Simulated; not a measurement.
# TePb (Fm-3m): modes against uniaxial strain along [001]

Aim: how do the optical modes of TePb (Fm-3m) shift and split under this strain?

Method: DFT PBE, scalar-relativistic, plane waves, PAW; PAW set soft_1.

## Step 1: Starting point

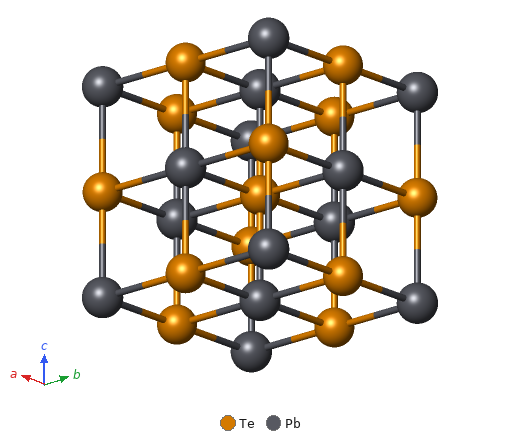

Start, viewed from a free direction; tellurium orange, lead dark grey. This picture shows the conventional cell, with its axes. Some periodic images of atoms are drawn too.

## Step 2: Relaxation

The cell and atoms are relaxed, since residual forces and stress would shift the frequencies.

File input.yaml:

```yaml
crystal:
  lattice:
    - [0.0, 3.231, 3.231]
    - [3.231, 0.0, 3.231]
    - [3.231, 3.231, 0.0]
  atoms:
    - { symbol: Te, position: [0.5, 0.5, 0.5] }
    - { symbol: Pb, position: [0.0, 0.0, 0.0] }
kpoints:
  mp_grid: { grid: [8, 8, 8] }
hamiltonian:
  xc: pbe
  pseudopotentials: { kind: paw, paw: { folder: soft_1 } }
scf:
  occupations: { method: gaussian, width: 0.02 }
output:
  forces: true
  stress: true
  eigenvalues: true
  write_density: true
  write_potential: true
  elf: true
  volumetric_format: npy
relax:
  adjacent_minimum: "off"
  f_tol: 0.005
  max_steps: 80
  cell: { stress_tol: 0.05 }
```

Launch:

```sh
> dft run input.yaml --threads 4 --pin off --max-ram 10240MiB --backend cpu --events-out ev --progress --plain --runs-dir out
```

Numbers of over 12 decimals in the logs are rounded to 6 here.

What it wrote:

```text
Engine: dft, aarch64-unknown-linux-gnu
Pseudopotentials: kind: paw
Pseudopotential: Te, paw, valence charge 16, recommended cutoff 420 eV (normal), soft_1/Te.paw
Pseudopotential: Pb, paw, valence charge 14, recommended cutoff 420 eV (normal), soft_1/Pb.paw
Functional definition: PBE
  parameter kappa = 0.804
  parameter beta = 0.066725
  exchange = pbe_x(kappa = kappa, mu = beta*pi^2/3)
  correlation = pbe_c(beta = beta)
Crystal: 2 atoms, lattice volume = 67.459 Å³
Basis set: ecut = 420 eV, 1363 PW (Γ), exchange–correlation on 64×64×64 points (8 copies of the dense FFT grid, shifted against one another)
Bands: 19, of which v1, the nominal top of the filled ones, is band 15 counted from 1 (14 counted from 0)
Symmetry: 48 space group operations
Space group: Fm-3m (ITA 225), of the structure as read, at distance tolerance 4.1e-5 Å
k-points: 29 of 512
Non-local potential: Te, projectors of the file, l = 0: 2, l = 1: 2, l = 2: 2, l = 3: 1
Non-local potential: Pb, projectors of the file, l = 0: 2, l = 1: 2, l = 2: 2, l = 3: 1
PAW form: soft (Blöchl's): semilocal exchange-correlation on the pseudo side does not see the compensation charge
PAW one-centre angular grid: Te, 590 points (default); XC on 64 Gauss nodes
PAW one-centre angular grid: Pb, 590 points (default); XC on 64 Gauss nodes
Initial density: superposition of atomic densities (chi_scale 0.1, normalization cell, long waves kept (reshape's long-wave potential 0.00 eV rms))
Initial wavefunctions: pseudopotential atomic-orbital guess
Functional: x = pbe(κ = 0.804, μ = 0.219515), c = pbe(β = 0.066725)
SCF iter   1: F=—  HF=-18890.072273 eV  |F-HF|=—  |Δ(HF+E_count)|=         —  Δρ=2.54e-2  dr2=1.23e0  ethr=3.10e-3  ⟨swp⟩=7.8  Hψ=3180  notcnv=0
preconditioner: auto → none  [insulator: Δε(μ)=0.986 eV  Ē_g=14.256 eV  σ=0.020 eV  W_gap=1.00  n_scr=14 (ndim 8)  ℏωp=20.2 eV  f_vac=0.000  D(μ)=0.00/eV (n_scr^D=0)  ε∞_Penn≈3.0]
SCF iter   2: F=—  HF=-18889.708523 eV  |F-HF|=—  |Δ(HF+E_count)|=   3.64e-1  Δρ=8.85e-3  dr2=8.87e-2  ethr=3.10e-3  ⟨swp⟩=3.7  Hψ=1304  notcnv=0
SCF iter   3: F=—  HF=-18889.677529 eV  |F-HF|=—  |Δ(HF+E_count)|=   3.10e-2  Δρ=3.61e-3  dr2=6.64e-3  ethr=2.96e-4  ⟨swp⟩=3.2  Hψ=1369  notcnv=0
SCF iter   4: F=—  HF=-18889.678638 eV  |F-HF|=—  |Δ(HF+E_count)|=   1.11e-3  Δρ=6.49e-4  dr2=2.54e-4  ethr=2.21e-5  ⟨swp⟩=2.1  Hψ=767  notcnv=0
SCF iter   5: F=—  HF=-18889.678693 eV  |F-HF|=—  |Δ(HF+E_count)|=   5.47e-5  Δρ=9.47e-5  dr2=6.51e-6  ethr=8.47e-7  ⟨swp⟩=2.7  Hψ=943  notcnv=0
SCF iter   6: F=—  HF=-18889.678699 eV  |F-HF|=—  |Δ(HF+E_count)|=   6.06e-6  Δρ=2.27e-5  dr2=2.62e-7  ethr=2.17e-8  ⟨swp⟩=2.0  Hψ=854  notcnv=0
SCF iter   7: F=-18889.678700 eV  HF=-18889.678700 eV  |F-HF|=4.94e-9  |Δ(HF+E_count)|=   3.67e-7  Δρ=3.85e-6  dr2=7.74e-9  ethr=3.33e-10  ⟨swp⟩=11.4  Hψ=4340  notcnv=0
SCF 1 converged in 7 iterations: F = -18889.678700 eV  dr2 = 7.74e-9
  greatest PAW one-centre occupation: 0.998 electrons in one spin orbital (limit 2), on the Te atom at site 0 (counted from 0), in its partial waves of l = 2
relax step   1: F+E_penalty+E_count = -18889.67869958 eV  Δ(F+E_penalty+E_count) = +0.000e0 eV  max|allowed force component| = 6.508e-30 eV/Å  Δτ_max = 0.0000 Å  P = +2.143 GPa  Ω = 67.459 Å³  (7 SCF iters, dr2 threshold 1.00e-7 eV, accepted)
Crystal: 2 atoms, lattice volume = 71.874 Å³
Basis set: ecut = 420 eV, 1411 PW (Γ), exchange–correlation on 64×64×64 points (8 copies of the dense FFT grid, shifted against one another)
Initial density: handed on by an earlier stage of this run
Initial wavefunctions: those handed on with the density
iter 1 solved again at ethr=3.44e-6 eV; its pass at ethr=3.10e-3 eV (dr2=1.03e-3 eV) is discarded
SCF iter   1: F=—  HF=-18889.698264 eV  |F-HF|=—  |Δ(HF+E_count)|=         —  Δρ=9.43e-4  dr2=8.59e-4  ethr=3.44e-6  ⟨swp⟩=3.0  Hψ=4455  notcnv=0
preconditioner: auto → none  [insulator: Δε(μ)=0.863 eV  Ē_g=14.543 eV  σ=0.020 eV  W_gap=1.00  n_scr=14 (ndim 8)  ℏωp=19.6 eV  f_vac=0.027  D(μ)=0.00/eV (n_scr^D=0)  ε∞_Penn≈2.8]
SCF iter   2: F=—  HF=-18889.698355 eV  |F-HF|=—  |Δ(HF+E_count)|=   9.06e-5  Δρ=4.47e-4  dr2=1.91e-4  ethr=2.86e-6  ⟨swp⟩=1.4  Hψ=564  notcnv=0
SCF iter   3: F=—  HF=-18889.698455 eV  |F-HF|=—  |Δ(HF+E_count)|=   1.00e-4  Δρ=1.71e-4  dr2=4.59e-5  ethr=6.38e-7  ⟨swp⟩=3.0  Hψ=935  notcnv=0
SCF iter   4: F=—  HF=-18889.698444 eV  |F-HF|=—  |Δ(HF+E_count)|=   1.15e-5  Δρ=3.92e-5  dr2=1.08e-6  ethr=1.53e-7  ⟨swp⟩=2.6  Hψ=879  notcnv=0
SCF iter   5: F=-18889.698444 eV  HF=-18889.698444 eV  |F-HF|=2.89e-8  |Δ(HF+E_count)|=   4.15e-7  Δρ=8.70e-6  dr2=3.30e-8  ethr=6.67e-10  ⟨swp⟩=12.3  Hψ=4306  notcnv=0
SCF 2 converged in 5 iterations: F = -18889.698444 eV  dr2 = 3.30e-8
relax step   2: F+E_penalty+E_count = -18889.69844427 eV  Δ(F+E_penalty+E_count) = -1.974e-2 eV  max|allowed force component| = 1.525e-29 eV/Å  Δτ_max = 0.0000 Å  P = -0.510 GPa  Ω = 71.874 Å³  energy of the carried Pulay correction = -6.504e-4 eV  (5 SCF iters, dr2 threshold 2.00e-7 eV, accepted)
Crystal: 2 atoms, lattice volume = 70.982 Å³
iter 1 solved again at ethr=2.39e-7 eV; its pass at ethr=3.10e-3 eV (dr2=7.18e-5 eV) is discarded
SCF iter   1: F=—  HF=-18889.700124 eV  |F-HF|=—  |Δ(HF+E_count)|=         —  Δρ=1.79e-4  dr2=3.02e-5  ethr=2.39e-7  ⟨swp⟩=3.0  Hψ=3895  notcnv=0
preconditioner: auto → none  [insulator: Δε(μ)=0.836 eV  Ē_g=14.582 eV  σ=0.020 eV  W_gap=1.00  n_scr=14 (ndim 8)  ℏωp=19.7 eV  f_vac=0.019  D(μ)=0.00/eV (n_scr^D=0)  ε∞_Penn≈2.8]
SCF iter   2: F=—  HF=-18889.700128 eV  |F-HF|=—  |Δ(HF+E_count)|=   3.62e-6  Δρ=8.44e-5  dr2=6.54e-6  ethr=1.01e-7  ⟨swp⟩=1.1  Hψ=553  notcnv=0
SCF iter   3: F=—  HF=-18889.700130 eV  |F-HF|=—  |Δ(HF+E_count)|=   2.60e-6  Δρ=2.94e-5  dr2=1.23e-6  ethr=2.18e-8  ⟨swp⟩=2.9  Hψ=968  notcnv=0
SCF iter   4: F=-18889.700130 eV  HF=-18889.700130 eV  |F-HF|=2.44e-9  |Δ(HF+E_count)|=   3.12e-7  Δρ=8.06e-6  dr2=4.61e-8  ethr=6.67e-10  ⟨swp⟩=8.1  Hψ=4251  notcnv=0
SCF 3 converged in 4 iterations: F = -18889.700130 eV  dr2 = 4.61e-8
relax step   3: F+E_penalty+E_count = -18889.70013015 eV  Δ(F+E_penalty+E_count) = -1.686e-3 eV  max|allowed force component| = 9.861e-30 eV/Å  Δτ_max = 0.0000 Å  P = -0.045 GPa  Ω = 70.982 Å³  energy of the carried Pulay correction = -5.244e-4 eV  (4 SCF iters, dr2 threshold 2.00e-7 eV, accepted)
Initial wavefunctions: pseudopotential atomic-orbital guess (no wavefunctions were taken with the density)
iter 1 solved again at ethr=2.93e-7 eV; its pass at ethr=3.10e-3 eV (dr2=8.80e-5 eV) is discarded
SCF iter   1: F=—  HF=-18889.700555 eV  |F-HF|=—  |Δ(HF+E_count)|=         —  Δρ=9.92e-5  dr2=6.61e-7  ethr=2.93e-7  ⟨swp⟩=3.3  Hψ=4758  notcnv=0
preconditioner: auto → none  [insulator: Δε(μ)=0.837 eV  Ē_g=14.581 eV  σ=0.020 eV  W_gap=1.00  n_scr=14 (ndim 8)  ℏωp=19.7 eV  f_vac=0.019  D(μ)=0.00/eV (n_scr^D=0)  ε∞_Penn≈2.8]
SCF iter   2: F=—  HF=-18889.700620 eV  |F-HF|=—  |Δ(HF+E_count)|=   6.53e-5  Δρ=4.80e-5  dr2=1.16e-7  ethr=2.20e-9  ⟨swp⟩=2.0  Hψ=986  notcnv=0
SCF iter   3: F=—  HF=-18889.700640 eV  |F-HF|=—  |Δ(HF+E_count)|=   1.97e-5  Δρ=1.26e-5  dr2=1.13e-8  ethr=3.85e-10  ⟨swp⟩=3.0  Hψ=986  notcnv=0
SCF iter   4: F=—  HF=-18889.700641 eV  |F-HF|=—  |Δ(HF+E_count)|=   1.40e-6  Δρ=1.81e-6  dr2=2.29e-9  ethr=3.76e-11  ⟨swp⟩=2.0  Hψ=841  notcnv=0
SCF iter   5: F=—  HF=-18889.700641 eV  |F-HF|=—  |Δ(HF+E_count)|=   1.37e-8  Δρ=5.42e-7  dr2=5.77e-11  ethr=7.64e-12  ⟨swp⟩=2.4  Hψ=831  notcnv=0
SCF iter   6: F=-18889.700641 eV  HF=-18889.700641 eV  |F-HF|=3.64e-12  |Δ(HF+E_count)|=  9.93e-10  Δρ=4.10e-8  dr2=5.24e-13  ethr=1.00e-12  ⟨swp⟩=7.0  Hψ=2845  notcnv=0
SCF 4 converged in 6 iterations: F = -18889.700641 eV  dr2 = 5.24e-13
relax step   4: F+E_penalty+E_count = -18889.70064095 eV  Δ(F+E_penalty+E_count) = -5.108e-4 eV  max|allowed force component| = 8.677e-30 eV/Å  Δτ_max = 0.0000 Å  P = -0.047 GPa  Ω = 70.982 Å³  stress off target by 4.75e-2 GPa  SCF on the basis re-selected at this cell (its energy is not comparable with the rows above)  (6 SCF iters)
basis re-selected at this cell: Δ(F+E_penalty+E_count) = -5.108e-4 eV, ΔP = -0.003 GPa vs the last step (what re-selecting the basis moved, of the pressure what is left beyond the Pulay correction that the steps carried, after the strain that the cell walked since its last selection, with what the two solves' SCF thresholds leave and, on support functions, any second-order correction that the steps lacked; it is no m [...]
SCF converged after 6 iterations
Free energy (F): -18889.700641 eV
Harris-Foulkes:  -18889.700641 eV  (|F-HF|=3.64e-12)
Internal energy: -18889.700641 eV  (E = F + TS)
E sigma→0 (E₀):  -18889.700641 eV
Fermi energy:    8.396567 eV
--- Per-component energies (eV) ---
  E_band       = -333.077929
  E_kinetic    = 463.139445
  E_local      = -2791.544668  (includes V_loc(G=0)·N_el)
  E_nonlocal   = 371.318901
  E_hartree    = 1263.719570
  E_xc         = -328.126220
  E_vxc        = -239.505807  (∫ρ·V_xc dr)
  E_paw        = -15063.288587  (= ΣΔE_a)
  E_vpaw       = -663.925004  (= ΣTr[D̂ρ^β])
  E_aug_tail   = 0.000081  (compensation charges beyond the density's cutoff)
  E_ewald      = -2804.919163
  E_smearing   = -0.000000  (= −TS)
  E_closure    = 0.000000  (closes the sum)
  Σ components = -18889.700641   (vs F -18889.700641, Δ=0.00e0)
--- Forces (eV/Å), atoms counted from 1 ---
  atom   1  Te     0.00000000    -0.00000000     0.00000000
  atom   2  Pb    -0.00000000     0.00000000     0.00000000
  max |Σ_I F_I| component: 1.63e-29 eV/Å
--- Stress (GPa, compression-positive) ---
       -0.047468      -0.000000      -0.000000
       -0.000000      -0.047468      -0.000000
       -0.000000      -0.000000      -0.047468
  P = ⅓ Tr σ = -0.0475 GPa (-0.475 kbar)
--- Band table (eV; the first three rows and the last of 29) ---
  k-point 0: bands = [... 11 lower, 2.2627, 6.8285, 6.8285, 6.8285, 12.0068, 12.0068, 12.0068, 13.9188]
  k-point 1: bands = [... 11 lower, 1.8967, 6.8659, 6.8659, 7.0196, 11.2707, 11.4583, 11.4583, 13.7636]
  k-point 2: bands = [... 11 lower, 1.0468, 6.9813, 6.9813, 7.3954, 10.1362, 10.4927, 10.4927, 14.0471]
  k-point 28: bands = [... 11 lower, 0.1778, 4.5523, 4.5523, 7.7046, 9.7113, 13.1888, 13.1888, 14.7381]
--- Relaxed structure (3 steps of the walk, 3 accepted, 1 SCFs on fresh bases) ---
  F+E_penalty+E_count = -18889.70064095 eV   max|allowed force component| = 8.677e-30 eV/Å   (the final SCF, on the basis selected at the relaxed cell)
  cell:  # Å, volume = 70.9820 Å³
    - [0, 3.286291, 3.286291]
    - [3.286291, 0, 3.286291]
    - [3.286291, 3.286291, 0]
  atoms:
    - { symbol: Te, position: [0.5, 0.5, 0.5] }
    - { symbol: Pb, position: [0, 0, 0] }
```

The job ended after 2.6 s (4 threads of Arm Neoverse V2, shared host; peak memory 0.37 GiB).

Relaxation path:

```csv
step,energy less that of the first step (eV),largest force component (eV/Å),pressure (GPa),volume (Å³)
1,0.0000,0.0000,2.14,67.46
2,-0.0197,0.0000,-0.51,71.87
3,-0.0214,0.0000,-0.04,70.98
4*,-0.0219,0.0000,-0.05,70.98
```

Relaxation steps marked * repeat the geometry before them on a plane-wave basis chosen anew for their cell, so energy and pressure can jump there.

Forces are held to the 48 operations that the run works with; a distortion that breaks them can't arise in this run.

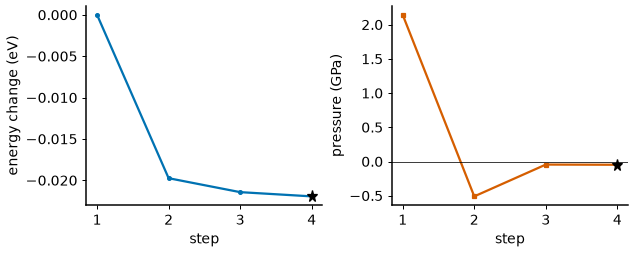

Energy and pressure along the relaxation. Stars mark steps on a basis chosen anew.

```csv
"conventional cell, symmetrised",before,after,change
a (Å),6.462,6.573,+1.7 %
b (Å),6.462,6.573,+1.7 %
c (Å),6.462,6.573,+1.7 %
volume (Å³/atom),33.73,35.49,+5.2 %
```

The relaxed structure:

```cif
data_structure
_symmetry_space_group_name_H-M 'P 1'
_symmetry_Int_Tables_number 1
_cell_length_a 4.6475
_cell_length_b 4.6475
_cell_length_c 4.6475
_cell_angle_alpha 60.000
_cell_angle_beta 60.000
_cell_angle_gamma 60.000
_cell_volume 70.98
loop_
_atom_site_label
_atom_site_type_symbol
_atom_site_fract_x
_atom_site_fract_y
_atom_site_fract_z
_atom_site_occupancy
Te1 Te 0.50000 0.50000 0.50000 1
Pb2 Pb 0.00000 0.00000 0.00000 1
```

Numbers from this step:

| Item | Value |
| --- | --- |
| pressure | -0.04747 GPa |
| gap on the k-mesh | 0.8368 eV |
| volume per atom | 35.49 Å³ |

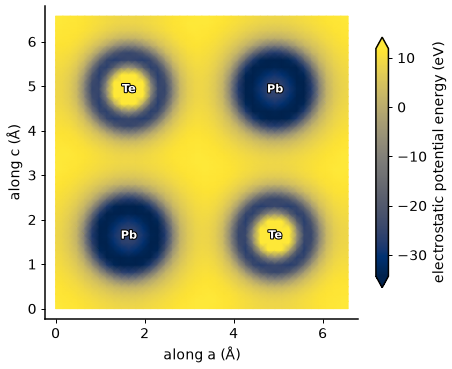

Electrostatic potential energy in the ac plane of the conventional cell at fractional y = 0.000, with atoms of Te and Pb within 0.2 Å of it. With pseudopotentials it is smooth inside the atoms' cores, unlike the true potential. The map starts off the cell's origin, so that atoms lie inside it.

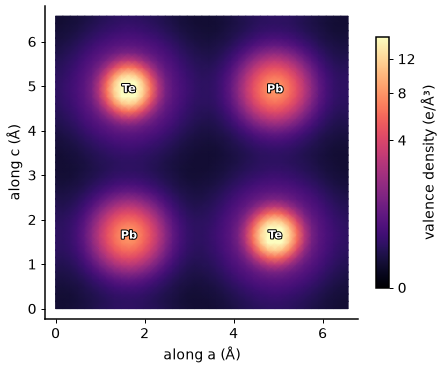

Valence density in the ac plane of the conventional cell at fractional y = 0.000, with atoms of Te and Pb within 0.2 Å of it. It is the smooth field of the valence electrons, not physical close to the nuclei. The map starts off the cell's origin, so that atoms lie inside it. The colour scale is stretched toward low values.

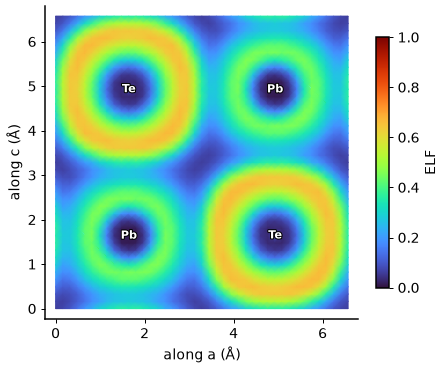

ELF in the ac plane of the conventional cell at fractional y = 0.000, with atoms of Te and Pb within 0.2 Å of it. It is the smooth field of the valence electrons, not physical close to the nuclei. The map starts off the cell's origin, so that atoms lie inside it.

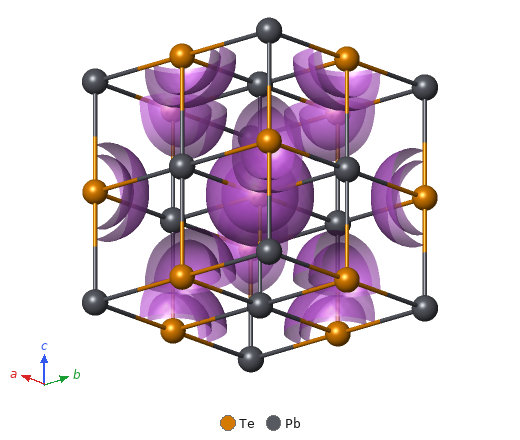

Surface of ELF = 0.59.

In this step the volume went from 33.73 to 35.49 Å³/atom.

## Step 3: Tight relaxation

A first tight relaxation and response on 8×8×8 k points, not shown, drew a warning on the mesh, so the tight relaxation is repeated on 16×16×16 points.

File input.yaml:

```yaml
crystal:
  lattice:
    - [0.0, 3.2847099163, 3.2847099163]
    - [3.2847099163, 0.0, 3.2847099163]
    - [3.2847099163, 3.2847099163, 0.0]
  atoms:
    - { symbol: Te, position: [0.5, 0.5, 0.5] }
    - { symbol: Pb, position: [0.0, 0.0, 0.0] }
kpoints:
  mp_grid: { grid: [16, 16, 16] }
hamiltonian:
  xc: pbe
  pseudopotentials: { kind: paw, paw: { folder: soft_1 } }
scf:
  occupations: { method: fixed }
output:
  forces: true
  stress: true
  eigenvalues: true
relax:
  adjacent_minimum: "off"
  f_tol: 0.001
  max_steps: 60
  cell: { stress_tol: 0.01 }
```

What it wrote:

```text
[...]
Crystal: 2 atoms, lattice volume = 70.880 Å³
Basis set: ecut = 420 eV, 1411 PW (Γ), exchange–correlation on 64×64×64 points (8 copies of the dense FFT grid, shifted against one another)
Bands: 19, of which v1, the nominal top of the filled ones, is band 15 counted from 1 (14 counted from 0)
Symmetry: 48 space group operations
[...]
k-points: 145 of 4096
[...]
k-point 144: bands = [... 11 lower, 0.1956, 4.5647, 4.5647, 7.7243, 9.7323, 13.2122, 13.2122, 14.7627]
--- Relaxed structure (1 steps of the walk, 1 accepted, 1 SCFs on fresh bases) ---
[...]
cell:  # Å, volume = 70.8796 Å³
    - [0.0, 3.2847099163, 3.2847099163]
    - [3.2847099163, 0.0, 3.2847099163]
    - [3.2847099163, 3.2847099163, 0.0]
  atoms:
    - { symbol: Te, position: [0.500000, 0.500000, 0.500000] }
    - { symbol: Pb, position: [0.0, 0.0, 0.0] }
[key lines of the parts left out:]
SCF converged after 6 iterations
Free energy (F): -18889.700690 eV
Fermi energy:    8.000306 eV
P = ⅓ Tr σ = 0.0045 GPa (0.045 kbar)
```

Wall time 5.9 s (4 threads); peak memory 0.48 GiB; 23 s of CPU time.

Little changed from the start: no atom moved by 0.005 Å and no cell edge by 0.1 %.

This step gave:

```
pressure          : 0.004473 GPa
gap on the k-mesh : 0.8344 eV
volume per atom   : 35.44 Å³
```

The forces vanish by symmetry and the pressure is 0.004 GPa, within the tolerances set. The cell now holds 35.44 Å³/atom.

[end of part 1 of 3]

[Logs are printed without paths, hosts, clocks, repeated set-up lines and the standing remarks that a program may print on its own settings, such as how far it seeks lower states.]

[Hosts, paths, dates, database ids (printed as entryN), source tags and the programs' standing remarks are cut or masked in the printed files.]
